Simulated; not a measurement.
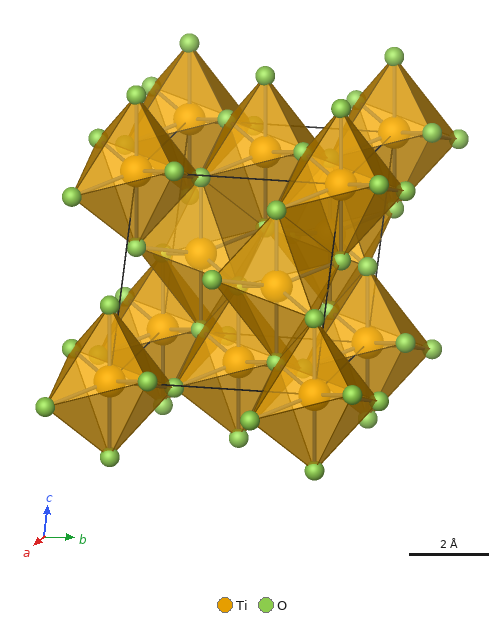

Figure 1. The starting structure (polyhedral view of the cell of the calculation, seen slightly off an axis; polyhedra are completed across the faces of the cell). An atom can appear more than once, as a periodic image.

TiO2: geometry relaxation

TiO2 (I4₁/amd, 12 atoms in the cell), computed with DFT r2SCAN+U, scalar-relativistic, plane waves, PAW, Ueff = 4 eV on Ti d, no spin polarisation.

The structure derives from a Materials Project entry. It belongs to a series of runs on one base structure; here: 0 of 8 O sites taken by Te, cell and atoms relaxed.

Input file
```yaml
crystal:
  lattice:
    - [-3.7965674233, -3.7965674233, 0.0]
    - [-3.7965674233, 3.7965674233, 0.0]
    - [1.8982837117, 1.8982837117, -4.8311158607]
  atoms:
    - { symbol: Ti, position: [0.5, 0.5, 0.0] }
    - { symbol: Ti, position: [0.0, 0.0, 0.0] }
    - { symbol: Ti, position: [0.0, 0.75, 0.5] }
    - { symbol: Ti, position: [0.5, 0.25, 0.5] }
    - { symbol: O, position: [0.7938774193, 0.75, 0.0877548387] }
    - { symbol: O, position: [0.2938774193, 0.25, 0.0877548387] }
    - { symbol: O, position: [0.2938774193, 0.5, 0.5877548387] }
    - { symbol: O, position: [0.7938774193, 0.0, 0.5877548387] }
    - { symbol: O, position: [0.2061225807, 0.75, 0.9122451613] }
    - { symbol: O, position: [0.7061225807, 0.25, 0.9122451613] }
    - { symbol: O, position: [0.7061225807, 0.5, 0.4122451613] }
    - { symbol: O, position: [0.2061225807, 0.0, 0.4122451613] }
basis:
  ecutwfc: 500
kpoints:
  mp_grid: { grid: [6, 6, 6] }
hamiltonian:
  xc: r2scan
  hubbard: { sites: [{ species: Ti, l: d, u_eff: 4.0 }] }
scf:
  occupations: { method: gaussian, width: 0.01 }
output:
  forces: true
  stress: true
  eigenvalues: true
relax:
  adjacent_minimum: "off"
  f_tol: 0.015
  max_steps: 60
  cell: { stress_tol: 0.15 }
```

Machine: 2 threads of Oxide Virtual Turin-like (Zen 5), 32 GiB of memory available, shared host.

Launch command:
```bash
dft run input.yaml --threads 2 --pin off --max-ram 5120MiB --backend cpu --events-out ev --progress --plain --runs-dir out
```

Log
```
Ti: projections on atomic orbitals take those of the free atom [Ne] 3s2 3p6 3d2 4s2, of charge +0.00 (hamiltonian.pseudopotentials.projection_atoms); the dataset's partial waves leave at most 4.1e-7 of an orbital's norm unspanned inside its sphere
O: projections on atomic orbitals take those of the free atom [He] 2s2 2p4, of charge +0.00 (hamiltonian.pseudopotentials.projection_atoms); the dataset's partial waves leave at most 1.9e-8 of an orbital's norm unspanned inside its sphere
Engine: dft, x86_64-unknown-linux-gnu
Pseudopotentials: kind: paw
Pseudopotential: Ti, paw, valence charge 12, recommended cutoff 500 eV (meta_gga), Ti.paw
Pseudopotential: O, paw, valence charge 6, recommended cutoff 500 eV (meta_gga), O.paw
Functional definition: r2SCAN
  parameter k0 = 0.174
  parameter k1 = 0.065
  parameter a1 = 4.9479
  exchange = r2scan_x(k0 = k0, k1 = k1, a1 = a1)
  correlation = r2scan_c
Crystal: 12 atoms, lattice volume = 139.271 Å³
Basis set: ecut = 500 eV, 3487 PW (Γ), exchange–correlation on 160×160×180 points (64 copies of the dense FFT grid, shifted against one another)
Bands: 60, of which v1, the nominal top of the filled ones, is band 48 counted from 1 (47 counted from 0)
Symmetry: 16 space group operations
Space group: I41/amd (ITA 141), of the structure as read, at distance tolerance 5.2e-5 Å
k-points: 52 of 216
Non-local potential: Ti, projectors of the file, l = 0: 3, l = 1: 2, l = 2: 3, l = 3: 1
Non-local potential: O, projectors of the file, l = 0: 2, l = 1: 2, l = 2: 1
PAW form: soft (Blöchl's): semilocal exchange-correlation on the pseudo side does not see the compensation charge
PAW frozen core: Ti, regenerated for the run's functional (the file was generated under x = pbe(κ = 0.804, μ = 0.2195149727645171), c = pbe(β = 0.06672455060314922))
PAW frozen core: O, regenerated for the run's functional (the file was generated under x = pbe(κ = 0.804, μ = 0.2195149727645171), c = pbe(β = 0.06672455060314922))
PAW one-centre angular grid: Ti, 590 points (default); XC on 160 Gauss nodes
PAW one-centre angular grid: O, 302 points (default); XC on 160 Gauss nodes
Initial density: superposition of atomic densities (chi_scale 0.1, normalization cell, long waves of neutral atoms under a Hubbard term (reshape's long-wave potential 0.00 eV rms, cloud 2.26 Å wide))
Initial wavefunctions: pseudopotential atomic-orbital guess
Functional: x = r2scan, c = r2scan; τ floored in thin density (d = 2e-4 eV/Å³)
SCF iter   1: F=—  HF=-14574.056995 eV  |F-HF|=—  |Δ(HF+E_count)|=         —  Δρ=1.04e-1  dr2=1.63e1  dr2_τ=2.23e0  ethr=3.10e-3  ⟨swp⟩=5.0  Hψ=11530  notcnv=0  defer=6
preconditioner: auto → Resta (q_TF=auto, 2.564 Å⁻¹)  ε∞=5.7  [insulator: Δε(μ)=4.305 eV  Ē_g=11.671 eV  σ=0.010 eV  W_gap=1.00  n_scr=36 (ndim 8)  ℏωp=25.2 eV  f_vac=0.000  D(μ)=0.00/eV (n_scr^D=0)  ε∞_Penn≈5.7]
SCF iter   2: F=—  HF=-14572.003135 eV  |F-HF|=—  |Δ(HF+E_count)|=    2.05e0  Δρ=4.93e-2  dr2=1.88e0  dr2_τ=8.10e-1  ethr=3.10e-3  ⟨swp⟩=3.0  Hψ=6645  notcnv=0  defer=231
SCF iter   3: F=—  HF=-14572.220072 eV  |F-HF|=—  |Δ(HF+E_count)|=   2.17e-1  Δρ=2.48e-2  dr2=6.83e-1  dr2_τ=3.72e-2  ethr=1.96e-3  ⟨swp⟩=2.3  Hψ=4471  notcnv=0  defer=231
SCF iter   4: F=—  HF=-14572.357728 eV  |F-HF|=—  |Δ(HF+E_count)|=   1.38e-1  Δρ=8.04e-3  dr2=9.37e-2  dr2_τ=5.32e-3  ethr=7.12e-4  ⟨swp⟩=2.6  Hψ=4571  notcnv=0  defer=231
SCF iter   5: F=—  HF=-14572.361220 eV  |F-HF|=—  |Δ(HF+E_count)|=   3.49e-3  Δρ=1.78e-3  dr2=6.52e-3  dr2_τ=2.43e-4  ethr=9.76e-5  ⟨swp⟩=3.0  Hψ=5037  notcnv=0  defer=239
SCF iter   6: F=—  HF=-14572.361850 eV  |F-HF|=—  |Δ(HF+E_count)|=   6.29e-4  Δρ=6.65e-4  dr2=6.43e-4  dr2_τ=4.15e-5  ethr=6.79e-6  ⟨swp⟩=2.6  Hψ=5015  notcnv=0  defer=260
SCF iter   7: F=—  HF=-14572.361801 eV  |F-HF|=—  |Δ(HF+E_count)|=   4.90e-5  Δρ=5.92e-5  dr2=6.36e-6  dr2_τ=3.29e-7  ethr=6.70e-7  ⟨swp⟩=2.1  Hψ=4527  notcnv=0  defer=268
SCF iter   8: F=—  HF=-14572.361845 eV  |F-HF|=—  |Δ(HF+E_count)|=   4.41e-5  Δρ=3.66e-5  dr2=2.04e-6  dr2_τ=1.34e-7  ethr=6.63e-9  ⟨swp⟩=2.3  Hψ=5469  notcnv=0  defer=268
SCF iter   9: F=-14572.361845 eV  HF=-14572.361845 eV  |F-HF|=4.22e-8  |Δ(HF+E_count)|=   1.82e-7  Δρ=7.05e-6  dr2=7.18e-8  dr2_τ=6.64e-9  ethr=1.04e-10  ⟨swp⟩=10.2  Hψ=15105  notcnv=0
SCF 1 converged in 9 iterations: F = -14572.361845 eV  dr2 = 7.18e-8
  greatest PAW one-centre occupation: 1.000 electrons in one spin orbital (limit 2), on the Ti atom at site 3 (counted from 0), in its partial waves of l = 0
relax step   1: F+E_penalty+E_count = -14572.36184458 eV  Δ(F+E_penalty+E_count) = +0.000e0 eV  max|allowed force component| = 1.453e-4 eV/Å  Δτ_max = 0.0000 Å  P = -0.002 GPa  Ω = 139.271 Å³  (9 SCF iters, dr2 threshold 1.00e-7 eV, accepted)
Initial density: handed on by an earlier stage of this run
Initial wavefunctions: pseudopotential atomic-orbital guess (no wavefunctions were taken with the density)
iter 1 solved again at ethr=8.81e-9 eV; its pass at ethr=3.10e-3 eV (dr2=8.46e-6 eV) is discarded
SCF iter   1: F=—  HF=-14572.361845 eV  |F-HF|=—  |Δ(HF+E_count)|=         —  Δρ=6.87e-6  dr2=6.82e-8  dr2_τ=6.37e-9  ethr=8.81e-9  ⟨swp⟩=4.6  Hψ=22739  notcnv=0
preconditioner: auto → Resta (q_TF=auto, 2.564 Å⁻¹)  ε∞=6.6  [insulator: Δε(μ)=3.102 eV  Ē_g=10.590 eV  σ=0.010 eV  W_gap=1.00  n_scr=36 (ndim 8)  ℏωp=25.2 eV  f_vac=0.106  D(μ)=0.00/eV (n_scr^D=0)  ε∞_Penn≈6.6]
SCF iter   2: F=—  HF=-14572.361845 eV  |F-HF|=—  |Δ(HF+E_count)|=   1.22e-8  Δρ=2.67e-6  dr2=9.15e-9  dr2_τ=2.39e-9  ethr=7.11e-11  ⟨swp⟩=2.7  Hψ=5785  notcnv=0
SCF iter   3: F=—  HF=-14572.361845 eV  |F-HF|=—  |Δ(HF+E_count)|=   2.20e-9  Δρ=1.47e-6  dr2=3.59e-9  dr2_τ=1.04e-10  ethr=9.53e-12  ⟨swp⟩=2.2  Hψ=4291  notcnv=0
SCF iter   4: F=-14572.361845 eV  HF=-14572.361845 eV  |F-HF|=2.20e-10  |Δ(HF+E_count)|=   3.22e-9  Δρ=5.01e-7  dr2=3.82e-10  dr2_τ=2.61e-11  ethr=1.12e-12  ⟨swp⟩=2.9  Hψ=10805  notcnv=0
SCF 2 converged in 4 iterations: F = -14572.361845 eV  dr2 = 3.82e-10
relax step   2: F+E_penalty+E_count = -14572.36184462 eV  Δ(F+E_penalty+E_count) = -4.089e-8 eV  max|allowed force component| = 1.507e-4 eV/Å  Δτ_max = 0.0000 Å  P = -0.002 GPa  Ω = 139.271 Å³  stress off target by 3.48e-2 GPa  SCF on the basis re-selected at this cell (its energy is not comparable with the rows above)  (4 SCF iters)
```

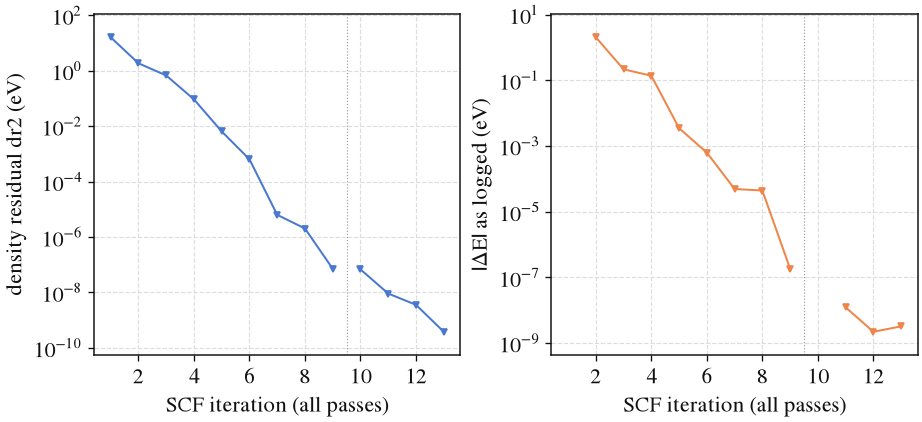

Figure 2. Convergence of the self-consistent field: density residual dr2 and size of the energy change against the SCF iteration. The dotted lines part the SCF passes of the relaxation: geometry steps, rejected trials and re-solves on a re-selected basis. The passes take 9 and 4 iterations.

```
basis re-selected at this cell: Δ(F+E_penalty+E_count) = -4.089e-8 eV, ΔP = -0.000 GPa vs the last step (what re-selecting the basis moved, of the pressure what is left beyond the Pulay correction that the steps carried, after the strain that the cell walked since its last selection, with what the two solves' SCF thresholds leave and, on support functions, any second-order correction that the steps lacked; it is no measure of the basis error at this ecutwfc). This SCF's stress stands 3.48e-2 GPa from its target on what of the cell is left free (relax.cell.stress_tol is 1.50e-1 GPa) and its largest allowed force component is 1.51e-4 eV/Å (relax.f_tol is 1.50e-2 eV/Å): within both
SCF converged after 4 iterations
Free energy (F): -14572.361845 eV
Harris-Foulkes:  -14572.361845 eV  (|F-HF|=2.20e-10)
Internal energy: -14572.361845 eV  (E = F + TS)
E sigma→0 (E₀):  -14572.361845 eV
Fermi energy:    8.513020 eV
--- Per-component energies (eV) ---
  E_band       = -1040.891348
  E_kinetic    = 2500.335662
  E_local      = -7193.802198  (includes V_loc(G=0)·N_el)
  E_nonlocal   = 378.113004
  E_hartree    = 2776.242108
  E_xc         = -966.301781
  E_vxc        = -1387.580318  (∫ρ·V_xc dr)
  E_hubbard    = 12.492049  (on-site DFT+U / exact-exchange correction)
  E_vhub       = 8.867725  (the Hubbard potential's part of the band-sum identity)
  E_paw        = -5491.856216  (= ΣΔE_a)
  E_vpaw       = -991.009473  (= ΣTr[D̂ρ^β])
  E_aug_tail   = 0.009176  (compensation charges beyond the density's cutoff)
  E_vtau       = 91.690618  (kinetic-family band-sum trace: ∫τ·v_τ [+ j·A + Jᵃ·Aᵃ] dr)
  E_ewald      = -6586.324293
  E_core_change = -1.269356  (= ΣΔE_core)
  E_smearing   = -0.000000  (= −TS)
  E_closure    = 0.000000  (closes the sum)
  Σ components = -14572.361845   (vs F -14572.361845, Δ=0.00e0)
--- Forces (eV/Å), atoms counted from 1 ---
  atom   1  Ti     0.00000000     0.00000000     0.00000000
  atom   2  Ti     0.00000000     0.00000000     0.00000000
  atom   3  Ti    -0.00000000    -0.00000000    -0.00000000
  atom   4  Ti    -0.00000000    -0.00000000    -0.00000000
  atom   5  O     -0.00000000    -0.00000000     0.00015068
  atom   6  O     -0.00000000    -0.00000000     0.00015068
  atom   7  O     -0.00000000    -0.00000000     0.00015068
  atom   8  O     -0.00000000    -0.00000000     0.00015068
  atom   9  O      0.00000000     0.00000000    -0.00015068
  atom  10  O      0.00000000     0.00000000    -0.00015068
  atom  11  O      0.00000000     0.00000000    -0.00015068
  atom  12  O      0.00000000     0.00000000    -0.00015068
  max |Σ_I F_I| component: 9.97e-18 eV/Å
--- Stress (GPa, compression-positive) ---
        0.014275       0.000005       0.000000
        0.000005       0.014275       0.000000
        0.000000       0.000000      -0.034831
  P = ⅓ Tr σ = -0.0021 GPa (-0.021 kbar)
--- Band table (eV; the first three rows and the last of 52) ---
  k-point 0: bands = ["-52.7166", "-52.6853", "-52.6853", "-52.6638", "-28.0253", "-27.9878", "-27.9878", "-27.8546", "-27.8546", "-27.8105", "-27.8105", "-27.7500", "-27.7500", "-27.7098", "-27.7098", "-27.6791", "-11.7222", "-10.5505", "-10.5265", "-10.3339", "-10.3339", "-10.1018", "-10.0475", "-10.0475", "2.5439", "2.5439", "2.7402", "2.7402", "2.9504", "3.1320", "3.1320", "3.3252", "3.3252", "3.3974", "4.3393", "4.3393", "4.8082", "4.9142", "4.9142", "5.0058", "5.0058", "6.1068", "6.1837", "6.1837", "6.5150", "6.5150", "6.9067", "6.9067", "10.0641", "10.6991", "11.0713", "11.0713", "11.4601", "11.4601", "11.7559", "11.7559", "11.8021", "11.8021", "12.1178", "12.2542"]
  k-point 1: bands = ["-52.7133", "-52.6853", "-52.6853", "-52.6674", "-28.0029", "-27.9877", "-27.9877", "-27.8548", "-27.8548", "-27.8165", "-27.8165", "-27.7442", "-27.7442", "-27.7097", "-27.7097", "-27.7031", "-11.6444", "-10.6374", "-10.4955", "-10.3341", "-10.3341", "-10.1379", "-10.0473", "-10.0473", "2.5931", "2.5931", "2.7102", "2.7102", "3.0283", "3.1437", "3.1437", "3.2802", "3.3612", "3.3612", "4.0759", "4.0759", "4.9312", "4.9312", "5.0309", "5.3148", "5.3148", "5.9383", "6.0095", "6.0095", "6.6460", "6.6460", "6.7955", "6.7955", "10.1044", "10.6542", "11.1707", "11.1707", "11.3664", "11.3664", "11.6704", "11.6704", "11.9050", "11.9050", "11.9632", "12.2995"]
  k-point 2: bands = ["-52.7038", "-52.6853", "-52.6853", "-52.6771", "-27.9877", "-27.9877", "-27.9413", "-27.8548", "-27.8548", "-27.8263", "-27.8263", "-27.7683", "-27.7349", "-27.7349", "-27.7097", "-27.7097", "-11.4314", "-10.8498", "-10.4336", "-10.3341", "-10.3341", "-10.2295", "-10.0473", "-10.0473", "2.5931", "2.5931", "2.7102", "2.7102", "3.1592", "3.1665", "3.1673", "3.1673", "3.3612", "3.3612", "4.0759", "4.0759", "4.9754", "4.9754", "5.3148", "5.3148", "5.3559", "5.6474", "5.7723", "5.7723", "6.7857", "6.7857", "6.7955", "6.7955", "10.2161", "10.5333", "11.1707", "11.1707", "11.3664", "11.3664", "11.6159", "11.6159", "11.8627", "11.9949", "11.9949", "12.1501"]
  k-point 51: bands = ["-52.6991", "-52.6991", "-52.6749", "-52.6749", "-28.0038", "-28.0038", "-27.9156", "-27.9156", "-27.8176", "-27.8176", "-27.7944", "-27.7944", "-27.7378", "-27.7378", "-27.6983", "-27.6983", "-11.1436", "-11.1436", "-10.3370", "-10.3370", "-10.2141", "-10.2141", "-10.1633", "-10.1633", "2.5118", "2.5118", "2.6637", "2.6637", "3.1019", "3.1019", "3.2551", "3.2551", "3.8047", "3.8047", "4.4211", "4.4211", "5.0638", "5.0638", "5.1852", "5.1852", "5.5000", "5.5000", "5.9540", "5.9540", "6.0427", "6.0427", "6.1300", "6.1300", "11.1199", "11.1199", "11.2056", "11.2056", "11.2691", "11.2691", "11.3041", "11.3041", "11.9965", "11.9965", "12.0828", "12.0828"]
Occupation matrices written to [file]
--- Relaxed structure (1 steps of the walk, 1 accepted, 1 SCFs on fresh bases) ---
  F+E_penalty+E_count = -14572.36184462 eV   max|allowed force component| = 1.507e-4 eV/Å   (the final SCF, on the basis selected at the relaxed cell)
  cell:  # Å, volume = 139.2707 Å³
    - [-3.7965674233, -3.7965674233, -3.929290929035252e-11]
    - [-3.7965674233, 3.7965674233, 2.5849394142282115e-26]
    - [1.898283711675, 1.898283711675, -4.831115860680353]
  atoms:
    - { symbol: Ti, position: [0.49999999999999983, 0.49999999999999983, 0.0] }
    - { symbol: Ti, position: [-0.0, 0.0, 0.0] }
    - { symbol: Ti, position: [5.551115123125783e-17, 0.7499999999999997, 0.49999999999999994] }
    - { symbol: Ti, position: [0.4999999999999999, 0.2499999999999999, 0.49999999999999994] }
    - { symbol: O, position: [0.7938774193499998, 0.7499999999999997, 0.0877548387] }
    - { symbol: O, position: [0.2938774193499999, 0.24999999999999992, 0.0877548387] }
    - { symbol: O, position: [0.2938774193499999, 0.4999999999999999, 0.5877548386999999] }
    - { symbol: O, position: [0.7938774193499998, 0.0, 0.5877548386999999] }
    - { symbol: O, position: [0.20612258064999994, 0.7499999999999998, 0.9122451613] }
    - { symbol: O, position: [0.7061225806499998, 0.24999999999999992, 0.9122451612999999] }
    - { symbol: O, position: [0.7061225806499998, 0.49999999999999983, 0.4122451613] }
    - { symbol: O, position: [0.20612258064999994, 0.0, 0.41224516129999994] }
```

Trajectory as extended XYZ (Å, eV, eV/Å), 2 frames, from step=1 to step=2
```
12
Lattice="-3.7966 -3.7966 0.0000 -3.7966 3.7966 0.0000 1.8983 1.8983 -4.8311" Properties=species:S:1:pos:R:3:forces:R:3 step=1 energy=-14572.36184 pressure_GPa=-0.00
Ti   -3.7966    0.0000    0.0000    0.0000   0.0000   0.0000
Ti    0.0000    0.0000    0.0000    0.0000   0.0000   0.0000
Ti   -1.8983    3.7966   -2.4156    0.0000   0.0000   0.0000
Ti   -1.8983    0.0000   -2.4156    0.0000   0.0000   0.0000
O    -5.6949    0.0000   -0.4240    0.0000   0.0000   0.0001
O    -1.8983    0.0000   -0.4240    0.0000   0.0000   0.0001
O    -1.8983    1.8983   -2.8395    0.0000   0.0000   0.0001
O    -1.8983   -1.8983   -2.8395    0.0000   0.0000   0.0001
O    -1.8983    3.7966   -4.4072    0.0000   0.0000  -0.0001
O    -1.8983    0.0000   -4.4072    0.0000   0.0000  -0.0001
O    -3.7966    0.0000   -1.9916    0.0000   0.0000  -0.0001
O     0.0000    0.0000   -1.9916    0.0000   0.0000  -0.0001
12
Lattice="-3.7966 -3.7966 0.0000 -3.7966 3.7966 0.0000 1.8983 1.8983 -4.8311" Properties=species:S:1:pos:R:3:forces:R:3 step=2 energy=-14572.36184 pressure_GPa=-0.00
Ti   -3.7966    0.0000    0.0000    0.0000   0.0000   0.0000
Ti    0.0000    0.0000    0.0000    0.0000   0.0000   0.0000
Ti   -1.8983    3.7966   -2.4156    0.0000   0.0000   0.0000
Ti   -1.8983    0.0000   -2.4156    0.0000   0.0000   0.0000
O    -5.6949    0.0000   -0.4240    0.0000   0.0000   0.0002
O    -1.8983    0.0000   -0.4240    0.0000   0.0000   0.0002
O    -1.8983    1.8983   -2.8395    0.0000   0.0000   0.0002
O    -1.8983   -1.8983   -2.8395    0.0000   0.0000   0.0002
O    -1.8983    3.7966   -4.4072    0.0000   0.0000  -0.0002
O    -1.8983    0.0000   -4.4072    0.0000   0.0000  -0.0002
O    -3.7966    0.0000   -1.9916    0.0000   0.0000  -0.0002
O     0.0000    0.0000   -1.9916    0.0000   0.0000  -0.0002
```

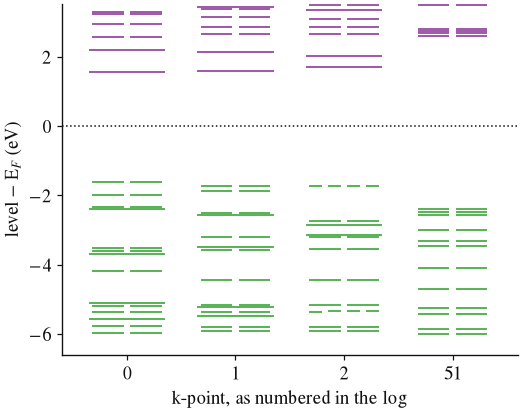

Figure 3. Kohn–Sham levels near the Fermi level (dotted) at the few k-points that the log prints; levels within 0.02 eV of each other stand side by side. Among these points the highest filled and lowest empty levels are 3.16 eV apart; the gap on the full mesh, 3.10 eV, has an edge at a point that isn't printed.

Results in brief

| quantity | value |
| --- | --- |
| outcome | converged |
| space group (tolerance 0.01 Å) | I4₁/amd (141) |
| electrons treated | 96 |
| free energy | −14572.3618 eV |
| Fermi energy | 8.513 eV |
| gap on the k-point mesh | 3.10 eV |
| pressure | 0.00 GPa |
| final volume | 139.27 Å³ |
| largest force (length of the vector) at the end | under 0.001 eV/Å |
| final cell | a = 5.369 Å, b = 5.369 Å, c = 5.527 Å, α = 90.00°, β = 119.06°, γ = 90.00° |
| wall time | 61 s (CPU time 1.9 min) |
| peak memory | 1.4 GiB |
